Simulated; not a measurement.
## ZrMo$_{3}$: single-point calculation

ZrMo$_{3}$ (Pm-3n, 8 atoms in the cell), computed with DFT LDA, scalar-relativistic, plane waves, PAW, no spin polarisation.

The structure derives from an entry of the Crystallography Open Database. Figures and captions count atoms from 1; the log counts them from 0 in places.

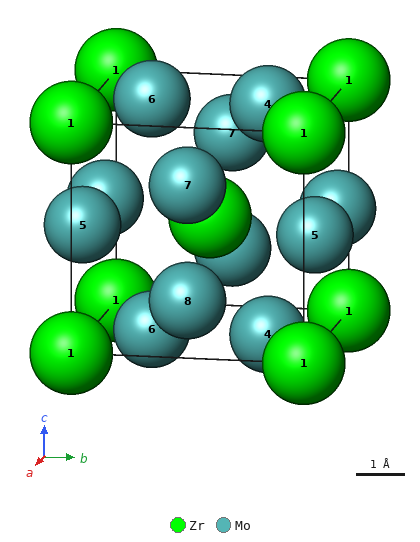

**Figure 1.** The structure as given in the input (spheres-only view of the cell of the calculation, seen slightly off an axis; atoms are numbered from 1 in the order of the input).

Input file:
```yaml
crystal:
  lattice:
    - [4.942, 0.0, 0.0]
    - [0.0, 4.942, 0.0]
    - [0.0, 0.0, 4.942]
  atoms:
    - { symbol: Zr, position: [0.0, 0.0, 0.0] }
    - { symbol: Zr, position: [0.5, 0.5, 0.5] }
    - { symbol: Mo, position: [0.25, 0.0, 0.5] }
    - { symbol: Mo, position: [0.5, 0.75, 0.0] }
    - { symbol: Mo, position: [0.75, 0.0, 0.5] }
    - { symbol: Mo, position: [0.5, 0.25, 0.0] }
    - { symbol: Mo, position: [0.0, 0.5, 0.75] }
    - { symbol: Mo, position: [0.0, 0.5, 0.25] }
basis:
  ecutwfc: 420
  fft_grid_basis: typed
kpoints:
  mp_grid: { grid: [8, 8, 8] }
hamiltonian:
  xc: lda
  pseudopotentials: { kind: paw }
scf:
  occupations: { method: gaussian, width: 0.05 }
output:
  forces: true
  stress: true
  eigenvalues: true
  bader: true
  write_density: true
  volumetric_format: npy
  elf: true
```

Machine: 2 threads of Arm Neoverse N1, 98 GiB of memory available, shared host.

Launch command:
```bash
dft run input.yaml --threads 2 --pin off --max-ram 4096MiB --backend cpu --events-out ev --progress --plain --runs-dir out
```

What the program printed:
```
Engine: dft, aarch64-unknown-linux-gnu
Pseudopotentials: kind: paw
Pseudopotential: Zr, paw, valence charge 12, recommended cutoff 420 eV (normal), Zr.paw
Pseudopotential: Mo, paw, valence charge 14, recommended cutoff 420 eV (normal), Mo.paw
Functional definition: SPW92
  exchange = slater_x
  correlation = pw_c
Crystal: 8 atoms, lattice volume = 120.700 Å³
Basis set: ecut = 420 eV, 2373 PW (Γ)
Bands: 65, of which v1, the nominal top of the filled ones, is band 54 counted from 1 (53 counted from 0)
Symmetry: 48 space group operations
Space group: Pm-3n (ITA 223), of the structure as read, at distance tolerance 4.9e-5 Å
k-points: 35 of 512
Non-local potential: Zr, projectors of the file, l = 0: 3, l = 1: 2, l = 2: 2, l = 3: 2
Non-local potential: Mo, projectors of the file, l = 0: 3, l = 1: 2, l = 2: 2, l = 3: 1
PAW form: soft (Blöchl's): semilocal exchange-correlation on the pseudo side does not see the compensation charge
PAW frozen core: Zr, regenerated for the run's functional, and the local potential with it (the file was generated under x = pbe(κ = 0.804, μ = 0.2195149727645171), c = pbe(β = 0.06672455060314922))
PAW frozen core: Mo, regenerated for the run's functional, and the local potential with it (the file was generated under x = pbe(κ = 0.804, μ = 0.2195149727645171), c = pbe(β = 0.06672455060314922))
PAW one-centre angular grid: Zr, 590 points (default); XC on 64 Gauss nodes
PAW one-centre angular grid: Mo, 590 points (default); XC on 64 Gauss nodes
Initial density: superposition of atomic densities (neutral atoms: chi_scale 0, normalization atom), corrected by the library's trained network
Initial wavefunctions: pseudopotential atomic-orbital guess
Functional: x = slater, c = lda
SCF iter   1: F=—  HF=-37209.441354 eV  |F-HF|=—  |Δ(HF+E_count)|=         —  Δρ=9.41e-3  dr2=4.83e-2  ethr=1.77e-3  ⟨swp⟩=5.0  Hψ=7621  notcnv=0  defer=13
preconditioner: auto → Kerker (q_TF=auto, 2.678 Å⁻¹)  [metal: Δε(μ)=0.014 eV  Ē_g=4.158 eV  σ=0.050 eV  W_gap=0.16  n_scr=32 (ndim 8)  ℏωp=22.4 eV  f_vac=0.000  D(μ)=6.43/eV (n_scr^D=56)]
SCF iter   2: F=—  HF=-37209.436718 eV  |F-HF|=—  |Δ(HF+E_count)|=   4.64e-3  Δρ=5.36e-3  dr2=1.62e-2  ethr=4.47e-5  ⟨swp⟩=1.7  Hψ=2740  notcnv=0  defer=17
SCF iter   3: F=—  HF=-37209.433552 eV  |F-HF|=—  |Δ(HF+E_count)|=   3.17e-3  Δρ=3.74e-4  dr2=6.18e-5  ethr=1.50e-5  ⟨swp⟩=2.0  Hψ=2882  notcnv=0  defer=17
SCF iter   4: F=—  HF=-37209.433563 eV  |F-HF|=—  |Δ(HF+E_count)|=   1.12e-5  Δρ=7.29e-5  dr2=5.90e-6  ethr=5.72e-8  ⟨swp⟩=2.4  Hψ=3962  notcnv=0  defer=17
SCF iter   5: F=—  HF=-37209.433562 eV  |F-HF|=—  |Δ(HF+E_count)|=   1.18e-6  Δρ=1.39e-5  dr2=1.57e-7  ethr=5.47e-9  ⟨swp⟩=2.0  Hψ=2918  notcnv=0  defer=17
SCF iter   6: F=-37209.433562 eV  HF=-37209.433562 eV  |F-HF|=2.52e-9  |Δ(HF+E_count)|=   2.83e-8  Δρ=2.70e-6  dr2=6.88e-9  ethr=9.26e-11  ⟨swp⟩=8.9  Hψ=8157  notcnv=0
SCF 1 converged in 6 iterations: F = -37209.433562 eV  dr2 = 6.88e-9
  greatest PAW one-centre occupation: 0.999 electrons in one spin orbital (limit 2), on the Mo atom at site 7 (counted from 0), in its partial waves of l = 0
SCF converged after 6 iterations
Free energy (F): -37209.433562 eV
Harris-Foulkes:  -37209.433562 eV  (|F-HF|=2.52e-9)
Internal energy: -37209.425283 eV  (E = F + TS)
E sigma→0 (E₀):  -37209.429423 eV
Entropy (-TS):   -0.008278 eV (-1.035 meV/atom)
Fermi energy:    21.516150 eV
--- Per-component energies (eV) ---
  E_band       = -261.927160
  E_kinetic    = 3365.924116
  E_local      = -5549.791511  (includes V_loc(G=0)·N_el)
  E_nonlocal   = 1066.421853
  E_hartree    = 1844.921267
  E_xc         = -1431.344942
  E_vxc        = -1773.980586  (∫ρ·V_xc dr)
  E_paw        = -24241.184585  (= ΣΔE_a)
  E_vpaw       = -1060.343178  (= ΣTr[D̂ρ^β])
  E_aug_tail   = 0.000224  (compensation charges beyond the density's cutoff)
  E_ewald      = -12267.949404
  E_core_change = 3.577699  (= ΣΔE_core)
  E_smearing   = -0.008278  (= −TS)
  E_closure    = 0.000000  (closes the sum)
  Σ components = -37209.433562   (vs F -37209.433562, Δ=0.00e0)
--- Forces (eV/Å), atoms counted from 1 ---
  atom   1  Zr     0.00000000     0.00000000     0.00000000
  atom   2  Zr     0.00000000    -0.00000000     0.00000000
  atom   3  Mo    -0.00000000    -0.00000000     0.00000000
  atom   4  Mo     0.00000000     0.00000000     0.00000000
  atom   5  Mo    -0.00000000     0.00000000     0.00000000
  atom   6  Mo    -0.00000000     0.00000000     0.00000000
  atom   7  Mo     0.00000000     0.00000000    -0.00000000
  atom   8  Mo    -0.00000000    -0.00000000    -0.00000000
  max |Σ_I F_I| component: 4.11e-17 eV/Å
--- Stress (GPa, compression-positive) ---
       24.582141       0.000000       0.000000
        0.000000      24.582141       0.000000
        0.000000       0.000000      24.582141
  P = ⅓ Tr σ = 24.5821 GPa (245.821 kbar)
--- Band table (eV; the first three rows and the last of 35) ---
  k-point 0: bands = ["-39.1074", "-39.0004", "-39.0004", "-38.6985", "-38.6985", "-38.6985", "-26.0190", "-26.0063", "-14.3726", "-14.3726", "-14.1594", "-13.4646", "-13.4646", "-13.4646", "-12.9657", "-12.9657", "-12.9657", "-12.9611", "-12.9611", "-12.9611", "-12.8173", "-12.8173", "-12.8173", "-12.1277", "-12.1277", "-12.1277", "-4.3207", "-4.3207", "-4.3207", "-4.2956", "-4.2956", "-4.2956", "14.8736", "16.7321", "16.7321", "17.3243", "17.3243", "17.3243", "17.8958", "18.5304", "18.6258", "18.6258", "18.6258", "18.7102", "19.3225", "19.3225", "19.3225", "19.8976", "19.8976", "21.0825", "21.0825", "21.1047", "21.1047", "21.1047", "22.5110", "22.5110", "22.5110", "22.8635", "22.8635", "22.8635", "23.5008", "23.5008", "23.5008", "24.1114", "24.1114"]
  k-point 1: bands = ["-39.1008", "-39.0035", "-38.9919", "-38.7114", "-38.6985", "-38.6985", "-26.0191", "-26.0074", "-14.3710", "-14.3317", "-14.1340", "-13.4613", "-13.4613", "-13.4377", "-13.0139", "-13.0139", "-12.9718", "-12.9601", "-12.9101", "-12.9101", "-12.8246", "-12.8246", "-12.8230", "-12.2189", "-12.1278", "-12.1278", "-4.3295", "-4.3177", "-4.3177", "-4.3036", "-4.2942", "-4.2942", "15.0265", "16.6311", "16.8971", "17.2736", "17.3758", "17.3758", "17.9527", "18.4837", "18.4837", "18.6320", "18.7060", "18.7338", "18.9310", "19.4189", "19.4189", "19.8197", "20.0808", "20.7900", "21.0850", "21.0850", "21.2422", "21.4521", "22.1306", "22.1306", "22.5449", "22.6044", "23.2420", "23.2420", "23.4174", "23.5156", "23.5156", "23.9615", "24.1361"]
  k-point 2: bands = ["-39.0839", "-39.0122", "-38.9654", "-38.7479", "-38.6984", "-38.6984", "-26.0192", "-26.0102", "-14.3649", "-14.2939", "-13.9787", "-13.4536", "-13.4536", "-13.3641", "-13.0515", "-13.0515", "-13.0069", "-12.9442", "-12.8690", "-12.8690", "-12.8392", "-12.8391", "-12.8391", "-12.4734", "-12.1280", "-12.1280", "-4.3490", "-4.3243", "-4.3119", "-4.3119", "-4.2890", "-4.2890", "15.4541", "16.4543", "17.2096", "17.2752", "17.5006", "17.5006", "18.0979", "18.2229", "18.2229", "18.4371", "18.6471", "18.6966", "18.6982", "19.5474", "19.5474", "19.9377", "20.3925", "20.6042", "21.1993", "21.1993", "21.5008", "21.6871", "21.7430", "21.7430", "22.0151", "22.8618", "22.9642", "22.9642", "23.2700", "23.6701", "23.9739", "23.9739", "24.1135"]
  k-point 34: bands = ["-38.8699", "-38.8699", "-38.8699", "-38.8699", "-38.8699", "-38.8699", "-26.0252", "-26.0252", "-13.3554", "-13.3554", "-13.3554", "-13.3554", "-13.3554", "-13.3554", "-13.2942", "-13.2942", "-12.9687", "-12.9687", "-12.9687", "-12.9687", "-12.9687", "-12.9687", "-12.8963", "-12.8963", "-12.8963", "-12.8963", "-4.3325", "-4.3325", "-4.3325", "-4.3325", "-4.3325", "-4.3325", "17.4669", "17.4669", "17.4669", "17.4669", "17.4669", "17.4669", "18.7167", "18.7167", "18.7167", "18.7167", "19.0456", "19.0456", "19.4035", "19.4035", "19.4035", "19.4035", "19.4035", "19.4035", "21.0604", "21.0604", "21.0604", "21.0604", "21.0604", "21.0604", "22.8426", "22.8426", "22.8426", "22.8426", "22.8426", "22.8426", "25.1273", "25.1273", "25.1273"]
--- Bader charges: 8 sites ---
  site symbol  charge [e]  shift [e]
     0     Zr      0.8883     0.0002
     1     Zr      0.8883     0.0002
     2     Mo     -0.2961     0.0001
     3     Mo     -0.2961     0.0001
     4     Mo     -0.2961     0.0001
     5     Mo     -0.2961     0.0001
     6     Mo     -0.2961     0.0001
     7     Mo     -0.2961     0.0001
  estimated error of the sums over rays = 4.0e-4 e
```

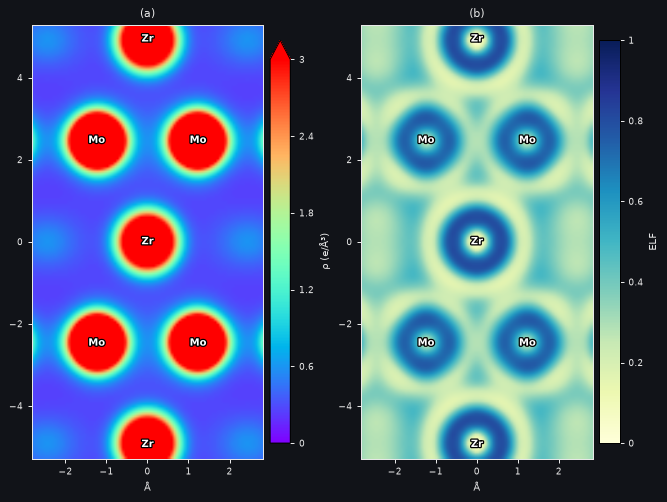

**Figure 2.** (a) valence electron density; (b) electron localisation function on the (010) plane of the conventional cell. Atoms in the plane: Zr and Mo. Mo–Mo (2.47 Å): ρ is about 0.59 e/Å³ halfway; the ELF is about 0.30 at the midpoint; no localised pair between them. Zr–Mo (2.76 Å): ρ at the midpoint is about 0.32 e/Å³; the ELF is about 0.20 at the midpoint (no shared electron pair). Away from the nuclei the density in this plane falls to 0.25 e/Å³ at its lowest. The strong features right at Zr and Mo lie inside the PAW spheres (semicore, d or f shells) and say nothing about bonding. The fields are those of the smooth PAW valence density.

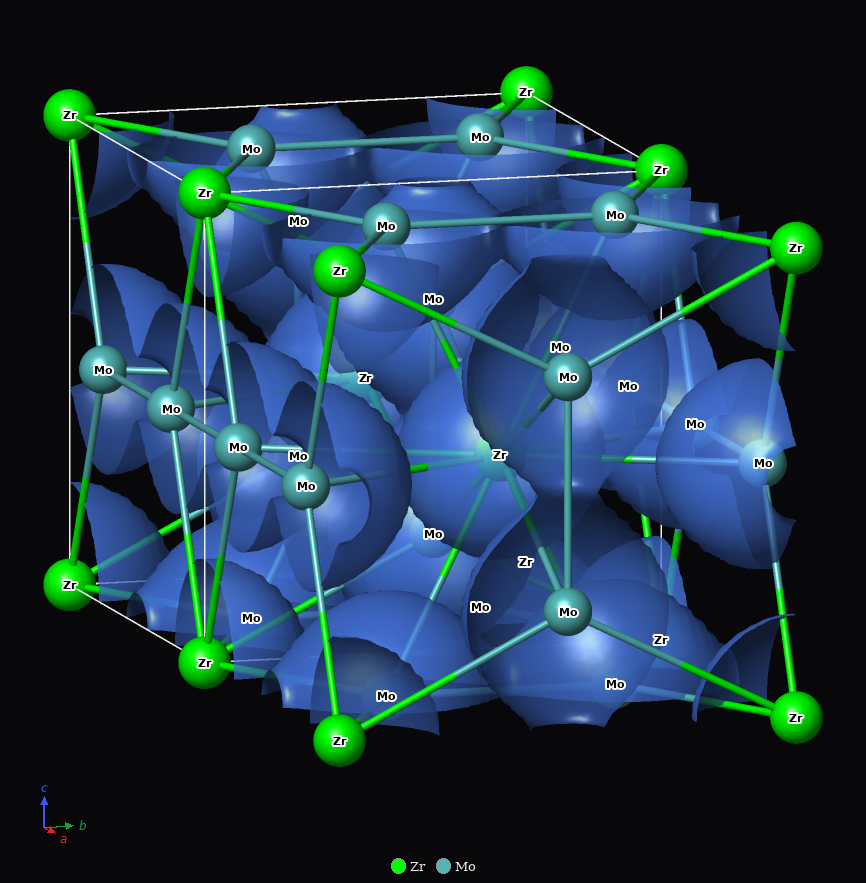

**Figure 3.** Isosurface of the valence charge density (pseudo) at 0.5 e/Å³ (blue), seen slightly off an axis. Sticks mark near contacts. The outline is the cell set on symmetry axes. At this value the density is joined into chains; it holds about 75 % of the electrons treated as valence (semicore included). It is pinched off along the Zr–Mo (2.76 Å) contacts. On the grid the lowest density along these lines, outside the cores, is 0.59 e/Å³ (Mo–Mo, 2.47 Å) and 0.32 e/Å³ (Zr–Mo, 2.76 Å).

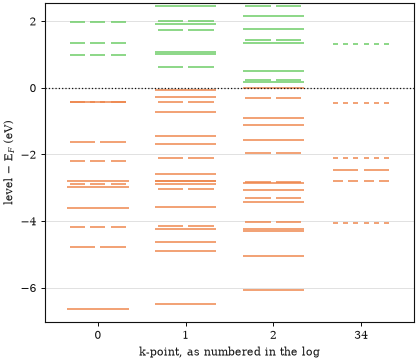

**Figure 4.** Kohn–Sham levels near the Fermi level (dotted) at the few k-points that the log prints; levels within 0.02 eV of each other stand side by side. The system is metallic on the full mesh.

Results in brief:

```json
{"quantity": "outcome", "value": "converged"}
{"quantity": "space group (tolerance 0.01 Å)", "value": "Pm-3n (223)"}
{"quantity": "electrons treated", "value": "108"}
{"quantity": "free energy", "value": "−37209.4336 eV"}
{"quantity": "Fermi energy", "value": "21.516 eV"}
{"quantity": "gap on the k-point mesh", "value": "none (metallic)"}
{"quantity": "pressure", "value": "24.58 GPa"}
{"quantity": "largest force (length of the vector)", "value": "under 0.001 eV/Å"}
{"quantity": "wall time", "value": "56 s (CPU time 1.8 min)"}
{"quantity": "peak memory", "value": "0.53 GiB"}
```

Remarks:

The cell is under a pressure of 25 GPa at this level, so it is not at its equilibrium volume.
